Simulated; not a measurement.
## Single-point calculation, with input and output: MgO

- system: MgO (Fm-3m, 2 atoms in the cell)
- method: DFT PBE, scalar-relativistic, plane waves, PAW, no spin polarisation

The structure derives from a Materials Project entry.

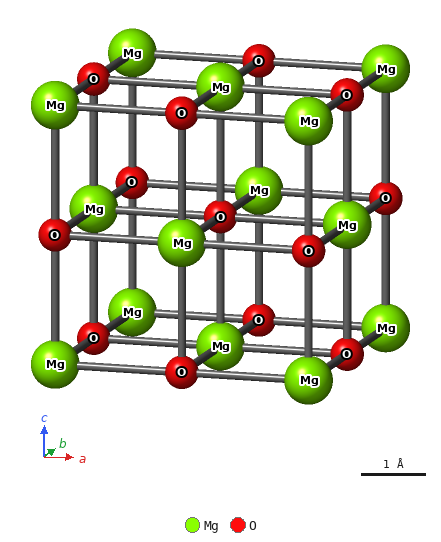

The input geometry (ball-and-stick view of the cell 4 times as large as that of the calculation, set on its symmetry axes, seen slightly off an axis). An atom can appear more than once, as a periodic image.

Summary:

```tsv
quantity	value
outcome	converged
space group (tolerance 0.01 Å)	Fm-3m (225)
electrons treated	16
free energy	−2494.1223 eV
Fermi energy	10.732 eV
gap on the k-point mesh	4.87 eV
pressure	6.90 GPa
largest force (length of the vector)	under 0.001 eV/Å
hardware	8 threads of Arm Neoverse V1, 24 GiB of memory available, shared host
peak memory	0.26 GiB
```

Notes:

The cell is under a pressure of 6.9 GPa at this level, so it is not at its equilibrium volume.

Input file:
```yaml
crystal:
  lattice:
    - [0.0, 2.0970013927, 2.0970013927]
    - [2.0970013927, 0.0, 2.0970013927]
    - [2.0970013927, 2.0970013927, 0.0]
  atoms:
    - { symbol: Mg, position: [0.0, 0.0, 0.0] }
    - { symbol: O, position: [0.5, 0.5, 0.5] }
basis:
  ecutwfc: 420
kpoints:
  mp_grid: { grid: [8, 8, 8] }
hamiltonian:
  xc: pbe
scf:
  occupations: { method: gaussian, width: 0.1 }
output:
  forces: true
  stress: true
  eigenvalues: true
```

Command:
```bash
dft run input.yaml --threads 8 --pin off --max-ram 16384MiB --backend cpu --events-out ev --progress --plain --runs-dir out
```

What the program printed:
```
Engine: dft, aarch64-unknown-linux-gnu
Pseudopotentials: kind: paw
Pseudopotential: Mg, paw, valence charge 10, recommended cutoff 420 eV (normal), Mg.paw
Pseudopotential: O, paw, valence charge 6, recommended cutoff 420 eV (normal), O.paw
Functional definition: PBE
  parameter kappa = 0.804
  parameter beta = 0.06672455060314922
  exchange = pbe_x(kappa = kappa, mu = beta*pi^2/3)
  correlation = pbe_c(beta = beta)
Crystal: 2 atoms, lattice volume = 18.443 Å³
Basis set: ecut = 420 eV, 339 PW (Γ), exchange–correlation on 40×40×40 points (8 copies of the dense FFT grid, shifted against one another)
Bands: 12, of which v1, the nominal top of the filled ones, is band 8 counted from 1 (7 counted from 0)
Symmetry: 48 space group operations
Space group: Fm-3m (ITA 225), of the structure as read, at distance tolerance 2.6e-5 Å
k-points: 29 of 512
Non-local potential: Mg, projectors of the file, l = 0: 3, l = 1: 2, l = 2: 1
Non-local potential: O, projectors of the file, l = 0: 2, l = 1: 2, l = 2: 1
PAW form: soft (Blöchl's): semilocal exchange-correlation on the pseudo side does not see the compensation charge
PAW one-centre angular grid: Mg, 110 points (default); XC on 64 Gauss nodes
PAW one-centre angular grid: O, 110 points (default); XC on 64 Gauss nodes
Initial density: superposition of atomic densities (neutral atoms: chi_scale 0, normalization atom), corrected by the library's trained network
Initial wavefunctions: pseudopotential atomic-orbital guess
Functional: x = pbe(κ = 0.804, μ = 0.2195149727645171), c = pbe(β = 0.06672455060314922)
SCF iter   1: F=—  HF=-2494.121957 eV  |F-HF|=—  |Δ(HF+E_count)|=         —  Δρ=5.87e-4  dr2=9.85e-6  ethr=1.77e-3  ⟨swp⟩=5.1  Hψ=1964  notcnv=0
preconditioner: auto → none  [insulator: Δε(μ)=4.867 eV  Ē_g=18.691 eV  σ=0.100 eV  W_gap=1.00  n_scr=8 (ndim 8)  ℏωp=24.5 eV  f_vac=0.000  D(μ)=0.00/eV (n_scr^D=0)  ε∞_Penn≈2.7]
SCF iter   2: F=—  HF=-2494.122241 eV  |F-HF|=—  |Δ(HF+E_count)|=   2.85e-4  Δρ=3.90e-4  dr2=1.15e-5  ethr=6.16e-8  ⟨swp⟩=3.3  Hψ=972  notcnv=0
SCF iter   3: F=—  HF=-2494.122266 eV  |F-HF|=—  |Δ(HF+E_count)|=   2.42e-5  Δρ=1.93e-4  dr2=2.33e-6  ethr=6.16e-8  ⟨swp⟩=2.0  Hψ=560  notcnv=0
iter 4 did not close the SCF: its close was put off for the readings that it lacked (scf_convergence_deferred on its scf_iter line)
SCF iter   4: F=-2494.122279 eV  HF=-2494.122279 eV  |F-HF|=4.08e-9  |Δ(HF+E_count)|=   1.34e-5  Δρ=2.47e-5  dr2=3.47e-8  ethr=1.46e-8  ⟨swp⟩=2.0  Hψ=549  notcnv=0
iter 5 did not close the SCF: its close was put off for the readings that it lacked (scf_convergence_deferred on its scf_iter line)
SCF iter   5: F=-2494.122279 eV  HF=-2494.122279 eV  |F-HF|=5.23e-9  |Δ(HF+E_count)|=   2.18e-8  Δρ=6.79e-6  dr2=3.84e-9  ethr=2.17e-10  ⟨swp⟩=2.0  Hψ=532  notcnv=0
SCF iter   6: F=-2494.122279 eV  HF=-2494.122279 eV  |F-HF|=5.83e-10  |Δ(HF+E_count)|=   2.35e-9  Δρ=2.18e-6  dr2=3.45e-10  ethr=2.40e-11  ⟨swp⟩=1.8  Hψ=1072  notcnv=0
SCF 1 converged in 6 iterations: F = -2494.122279 eV  dr2 = 3.45e-10
  greatest PAW one-centre occupation: 1.000 electrons in one spin orbital (limit 2), on the Mg atom at site 0 (counted from 0), in its partial waves of l = 0
```

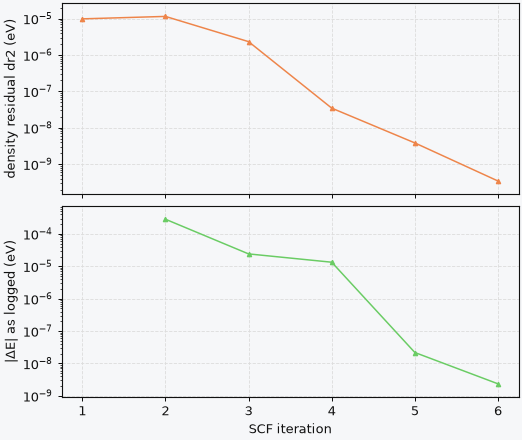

Convergence of the self-consistent field: density residual dr2 and size of the energy change against the SCF iteration. The residual falls almost steadily, with no more than small rises.

```
SCF converged after 6 iterations
Free energy (F): -2494.122279 eV
Harris-Foulkes:  -2494.122279 eV  (|F-HF|=5.83e-10)
Internal energy: -2494.122279 eV  (E = F + TS)
E sigma→0 (E₀):  -2494.122279 eV
Fermi energy:    10.731844 eV
--- Per-component energies (eV) ---
  E_band       = -289.824279
  E_kinetic    = 256.230528
  E_local      = -1594.291417  (includes V_loc(G=0)·N_el)
  E_nonlocal   = 142.841255
  E_hartree    = 551.485712
  E_xc         = -105.411776
  E_vxc        = -135.097824  (∫ρ·V_xc dr)
  E_paw        = -450.060445  (= ΣΔE_a)
  E_vpaw       = -62.480062  (= ΣTr[D̂ρ^β])
  E_aug_tail   = 0.002518  (compensation charges beyond the density's cutoff)
  E_ewald      = -1294.918655
  E_smearing   = -0.000000  (= −TS)
  E_closure    = 0.000000  (closes the sum)
  Σ components = -2494.122279   (vs F -2494.122279, Δ=0.00e0)
--- Forces (eV/Å), atoms counted from 1 ---
  atom   1  Mg    -0.00000000     0.00000000    -0.00000000
  atom   2  O      0.00000000    -0.00000000     0.00000000
  max |Σ_I F_I| component: 1.74e-29 eV/Å
--- Stress (GPa, compression-positive) ---
        6.901200      -0.000000       0.000000
        0.000000       6.901200      -0.000000
        0.000000      -0.000000       6.901200
  P = ⅓ Tr σ = 6.9012 GPa (69.012 kbar)
--- Band table (eV; the first three rows and the last of 29) ---
  k-point 0: bands = ["-63.9555", "-30.6748", "-30.6748", "-30.6748", "-9.0220", "8.2961", "8.2961", "8.2961", "13.1654", "24.1919", "24.1919", "24.1919"]
  k-point 1: bands = ["-63.9541", "-30.6883", "-30.6761", "-30.6761", "-8.8495", "7.3404", "8.1913", "8.1913", "14.0764", "22.5017", "24.5566", "24.5566"]
  k-point 2: bands = ["-63.9508", "-30.7206", "-30.6793", "-30.6793", "-8.4021", "5.6205", "7.9495", "7.9495", "15.5190", "20.9671", "25.0798", "25.0798"]
  k-point 28: bands = ["-63.9432", "-30.7283", "-30.7283", "-30.7072", "-7.3806", "5.3247", "5.3247", "6.5083", "20.0464", "20.0464", "20.6358", "24.0090"]
```

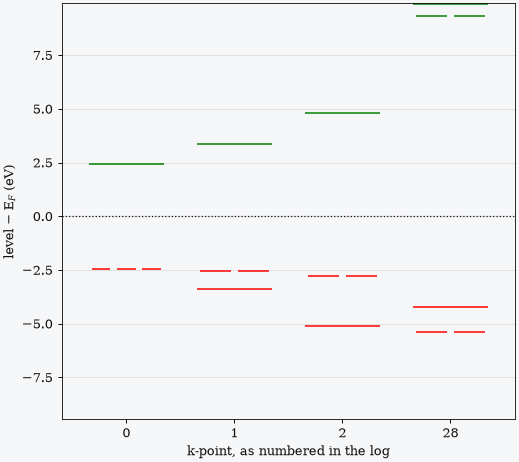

Kohn–Sham levels near the Fermi level (dotted) at the few k-points that the log prints; levels within 0.02 eV of each other stand side by side. Among these points the highest filled and lowest empty levels are 4.87 eV apart, which is the gap on the mesh.

Run time: the PBE single point behind this (2 atoms in its input) took 0.35 s (wall time) on 8 threads of Arm Neoverse V1. The machine was shared, and the program was a development build.
